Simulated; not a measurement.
# Al_Li (+2) in a 54-atom cell of LiF (Fm-3m), part 2 of 2

How does the lattice of LiF (Fm-3m) respond to Al_Li at charge +2, and which states lie at the filling edge? The model is a cell of 54 host atoms with 1 Li taken out and 1 Al put in.

Plane-wave PAW DFT, PBEsol; relaxation and single points of a defect supercell at fixed charge in a uniform background.

So far: The structure; Relaxation, PBEsol.

### Step 3. Single point

Level of this step: plane-wave PAW DFT, PBEsol; single point of a charged defect supercell on the structure relaxed with PBEsol; PAW set soft_1.

The relaxed structure is kept and the sampling changed to a 2×2×2 shifted mesh. This run also reports how far each state near the gap is spread.

The sampling is now a 2×2×2 shifted mesh.

File qp2.point/input.yaml:

```yaml
crystal:
  checkpoint: "../qp2.relax.run"
  host: checkpoint
total_charge: 2
basis:
  ecutwfc: 420
  xc_grid: 2
hamiltonian:
  xc: pbesol
  pseudopotentials: { kind: paw, paw: { folder: soft_1 }, xc_functional: pbe }
kpoints:
  mp_grid: { grid: [2, 2, 2], shift: [0.5, 0.5, 0.5] }
scf:
  occupations: { method: fermi_dirac, width: 0.01 }
  max_iter: 60
output:
  forces: true
  eigenvalues: true
  charged_corrections:
    epsilon: 2.09
    static_epsilon: 9.46
    defect_position: [0.666667, 0.666667, 0.333333]
  eigenstates: { localisation: true }
  populations: true
  band_densities: [{ bands: [v1, v1] }, { bands: [c1, c1] }]
  write_density: true
  write_potential: true
  volumetric_format: npy
checkpoint:
  read: "../qp2.relax.run"
  write: "../qp2.point.run"
  compress: false
  write_wavefunctions: false
  write_every: 100000
```

On the command line:

```console
$ dft run input.yaml --threads 4 --pin off --max-ram 7536MiB --backend cpu --events-out ev --progress --plain --runs-dir out
```

Numbers of over 12 decimals in the logs are rounded to 6 here.

Log:

```text
[...]
crystal.checkpoint: the structure is that of <dir>, a `relax` run, at its step 6: its result, under pbesol at a charge of 2 e; 54 atoms read, 0 with a starting moment; crystal.structure_sha256 for this input is
[...]
Crystal: 54 atoms, lattice volume = 434.138 Å³
Basis set: ecut = 420 eV, 8441 PW (Γ), exchange–correlation on 120×120×120 points (8 copies of the dense FFT grid, shifted against one another)
Bands: 188, of which v1, the nominal top of the filled ones, is band 134 counted from 1 (133 counted from 0)
Symmetry: 1 space group operations
[...]
k-points: 4 of 8 (time reversal used)
[...]
SCF iter   6: F=-27510.134713 eV  HF=-27510.134713 eV  |F-HF|=3.86e-10  |Δ(HF+E_count)|=   9.92e-9  Δρ=1.64e-6  dr2=7.67e-9  ethr=3.73e-11  ⟨swp⟩=6.8  Hψ=3653  notcnv=0
SCF 1 converged in 6 iterations: F = -27510.134713 eV  dr2 = 7.67e-9
[...]
SCF converged after 6 iterations
Free energy (F): -27510.134713 eV
[...]
Internal energy: -27510.134713 eV  (E = F + TS)
E sigma→0 (E₀):  -27510.134713 eV
Fermi energy:    5.611741 eV
[...]
--- Forces (eV/Å), atoms counted from 1 ---
  atom   1  Li     0.00024536     0.00012538    -0.00402935
  atom   2  F      0.00087088     0.00019945    -0.00035607
  [... 6 atoms left out ...]
  atom   9  Li    -0.00024601     0.00015571    -0.00080455
  [... 18 atoms left out ...]
  atom  28  F     -0.00098632    -0.00128447    -0.02296267
  [... 3 atoms left out ...]
  atom  32  F     -0.00088420    -0.02339086    -0.00058142
  [... 1 atom left out ...]
  atom  34  F      0.02319464     0.00065995     0.00166317
  [... 9 atoms left out ...]
  atom  44  F     -0.02247724    -0.00118677    -0.00177213
  [... 1 atom left out ...]
  atom  46  F      0.00171704     0.02320239     0.00135113
  atom  47  Li     0.00000401    -0.00050784    -0.00016777
  [... 2 atoms left out ...]
  atom  50  F      0.00128558     0.00052897     0.02334688
  atom  51  Al    -0.00090634     0.00009302    -0.00013725
  [... 1 atom left out ...]
  atom  53  Li    -0.00258897    -0.00071999    -0.00242017
  [... 1 atom left out ...]
  max |Σ_I F_I| component: 6.71e-6 eV/Å
--- Charged-cell corrections in eV (Makov–Payne, q = +2.000 e, ε = 2.090 of the electrons, 9.460 with the ions) ---
[...]
E_corr1          = +5.256127  (monopole, q²α_M/2εL)
  F Makov-Payne    = n/a  (the rows are of the electrons' constant alone; dft place-levels tells what screens the charge)
[...]
--- Band table (eV) ---
[...]
[... further k-points left out ...]
--- Löwdin populations: 54 sites ---
  site symbol       q [e]
     0     Li      2.2080
     1      F      7.7129
  [... 6 atoms left out ...]
     8     Li      2.2025
  [... 18 atoms left out ...]
    27      F      7.5696
  [... 3 atoms left out ...]
    31      F      7.5696
  [... 1 atom left out ...]
    33      F      7.5696
  [... 9 atoms left out ...]
    43      F      7.5696
  [... 1 atom left out ...]
    45      F      7.5696
    46     Li      2.2025
  [... 2 atoms left out ...]
    49      F      7.5696
    50     Al      1.7006
  [... 1 atom left out ...]
    52     Li      2.2025
  [... 1 atom left out ...]
  spilling = 0.005721 (of n_electrons = 268.000000)
--- Band densities, each state counted as filled ---
  window                                       electrons  max residual (eV)  cut levels
  bands: [v1, v1]                               2.000000             1.3e-9           1
  bands: [c1, c1]                               2.000000             4.5e-4           0
```

Run time: 28 s. Hardware: 4 threads of Arm Neoverse V1, shared host; peak memory 1.7 GiB; 1.7 min of CPU time.

Under PBEsol at a 2×2×2 shifted mesh the largest force component on this structure is 0.02 eV/Å.

From eigenstates.tsv, first k-point; energies on the run's zero. The participation number counts the atoms that a state is spread over, of 54; bands count from 0.

```csv
spin,band,energy (eV),occupation,participation,largest share on,share
both,128,1.107,2.00,14.3,F54,0.12
both,129,1.145,2.00,18.1,F8,0.08
both,130,1.196,2.00,17.1,F2,0.10
both,131,1.196,2.00,17.1,F18,0.09
both,132,1.246,2.00,19.2,F52,0.08
both,133,1.246,2.00,19.2,F26,0.08
both,134,9.965,0.00,33.8,Al51,0.08
both,135,11.283,0.00,48.2,Al51,0.04
both,136,11.758,0.00,38.4,F34,0.06
both,137,11.758,0.00,38.4,F32,0.05
both,138,11.864,0.00,44.8,F6,0.05
```

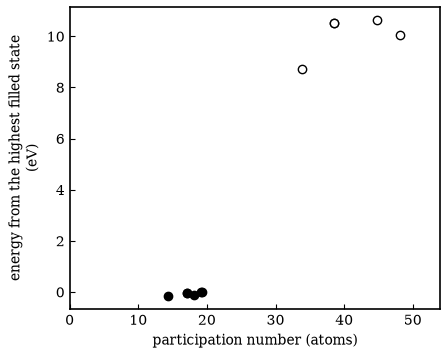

States next to the filling edge at the first k-point: energy against spread. Filled marks are occupied, open marks empty.

Under PBEsol at the first k-point of a 2×2×2 shifted mesh, the highest filled state is spread over 19 of 54 atoms, and the lowest empty one, 8.72 eV above it, is spread over 34 of 54 atoms.

Löwdin populations of the atoms near the centre, and their excess over far atoms of the same element, which can also hold differences between inequivalent host sites (the log counts sites from 0):

```csv
atom,distance from the centre (Å),electrons,excess
Al51,0.01,1.701,-
F46,1.81,7.570,-0.144
F28,1.81,7.570,-0.144
F44,1.82,7.570,-0.144
F34,1.82,7.570,-0.144
F50,1.82,7.570,-0.144
F32,1.83,7.570,-0.144
Li47,2.94,2.202,-0.009
```

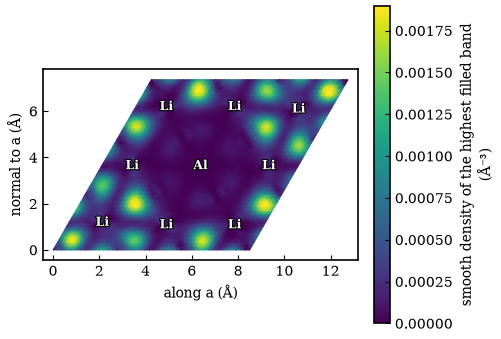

Smooth density of the highest filled band in the ac plane at fractional y = 0.667, through the centre, with atoms of Li and Al within 0.45 Å of it.

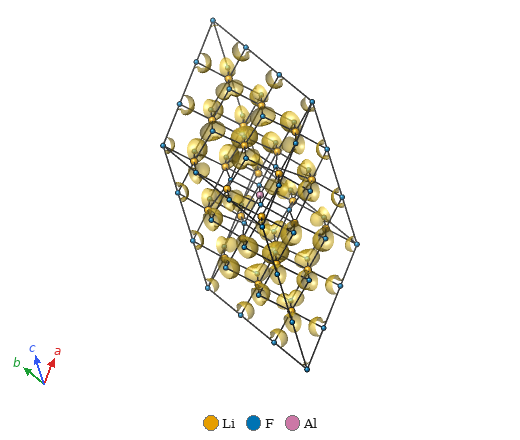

Surface of smooth density of the highest filled band = 0.017 Å⁻³, which holds about 70 % of the integral of its size. Bonds to atoms that aren't drawn are left out.

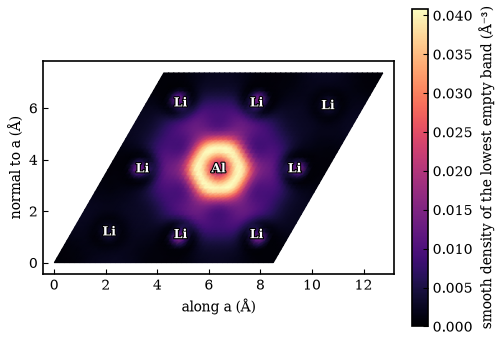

Smooth density of the lowest empty band in the ac plane at fractional y = 0.667, through the centre, with atoms of Li and Al within 0.45 Å of it.

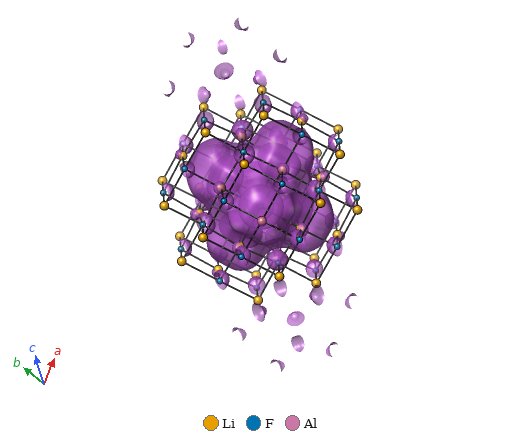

Surface of smooth density of the lowest empty band = 0.0061 Å⁻³, which holds about 70 % of the integral of its size. Atoms within 5.5 Å of the centre are drawn.

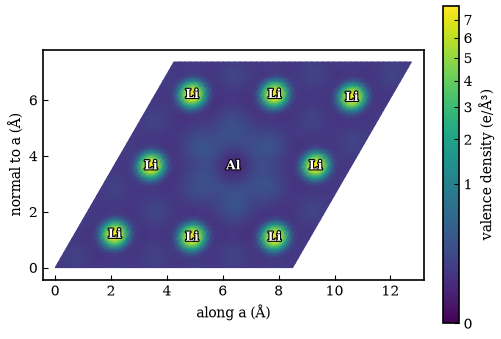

Valence density in the ac plane at fractional y = 0.667, through the centre, with atoms of Li and Al within 0.45 Å of it. It is the smooth field of the valence electrons, not physical close to the nuclei. The colour scale is stretched toward low values.

From the caveats of place-levels on the PBEsol run of this state at a 2×2×2 shifted mesh, each cut to its opening words:

- charge +2: it parts from the run at its places by a charge that spreads by about 1.9 Å along one vector (1.2 Å or more is wide), by its potential at epsilon 2.09, taken [...]
- charge +2: its alignment with the host at atomic sites is doubtful: the cell is too small to show whether the defect's potential has decayed: take a larger one

### Step 4. What came out

```
charge                                                                 : +2
total moment                                                           : none, the run has no spin polarisation
energy gained in the first finished relaxation of this state as set up : 2.88 eV, from the randomly displaced start
largest displacement from the ideal sites                              : 0.19 Å
neighbours of Al51                                                     : F 1.82, F 1.82, F 1.82, F 1.82, F 1.82, F 1.82 Å
move of Al51 off its site                                              : 0.00 Å
highest filled state at the first k-point                              : spread over 19 of 54 atoms
lowest empty state at the first k-point                                : 8.72 eV above it, spread over 34 of 54 atoms
```

At charge +2 the cell relaxes by 2.88 eV from its start (a figure that depends in part on that start) in its first finished relaxation; after the last one (PBEsol) atoms stand up to 0.19 Å from the ideal sites; at the first k-point the highest filled state is spread over 19 of 54 atoms and the lowest empty one lies 8.72 eV above it. place-levels (PBEsol) holds charge +2 at 0 μB, and puts (+2/+1) at 7.41 eV (no change of the lowest state) above the valence top, with a gap of 9.06 eV. The energy fell by 2.881 eV from the randomly displaced start; against the sites as typed, F32 ends farthest off, by 0.19 Å, once the mean shift is taken out. Against a neutral run at the same places, place-levels reads the difference in charge as wide (1.91 Å where it is widest against the cell, wide from 1.20 Å); the carrier so read can be that of either run. Keep in mind: the images are only 8.5 Å apart; PBEsol makes the gap too small and tends to spread out bound carriers.

[Logs are printed without paths, hosts, clocks, repeated set-up lines and the standing remarks that a program may print on its own settings, such as how far it seeks lower states.]

[Hosts, paths, dates, database ids (printed as entryN), source tags and the programs' standing remarks are cut or masked in the printed files.]

[A defect's name tells the site on which it was built; relaxed atoms can leave that site.]

[For some hosts the program warned that the k-mesh of the response run may be too coarse for force constants and the static dielectric constant; such warnings are not shown here.]
